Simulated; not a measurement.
# How much light does one layer of CaH₂O₂ absorb?

A sheet of CaH₂O₂, a = 3.629 Å in the plane. Its cell was built from a single layer of MgH₂O₂, with all Mg replaced by Ca. The program computed the response with PBE and spin–orbit coupling, for independent particles, on a mesh of 12 × 12 × 1 k-points, with Gaussian lines of 0.08 eV full width, widened afterwards by a Gaussian of 0.20 eV. The curve is for a free sheet in a vacuum, with light falling on it at a right angle.

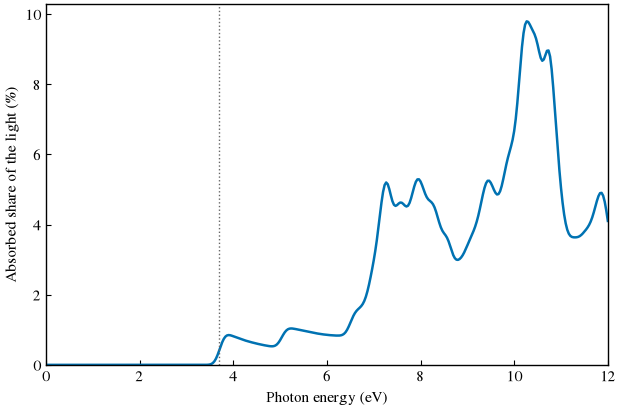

The dotted line marks the smallest vertical gap on the mesh, 3.70 eV. In the range drawn absorption is strongest at 10.3 eV, where the sheet takes up 9.8 % of the light. The first maximum lies at 3.9 eV with 0.8 %.

Small bumps, above all near the onset, can be left over from the k-mesh. The attraction between electron and hole, which binds excitons especially strongly in sheets, is left out. Local fields are left out too. PBE as a rule gives too small a gap, which the missing attraction, strong in sheets, offsets in part. Whether the sheet is stable in this form isn't tested.

The run (SCF and optical response, PBE, spin-orbit, CaH2O2, 5 atoms, k-mesh 8×8×1, cutoff 420 eV, dense mesh 12×12×1) took 1.7 min on 4 threads of Intel Xeon Platinum 8375C at 2.90GHz (Ice Lake), shared host.
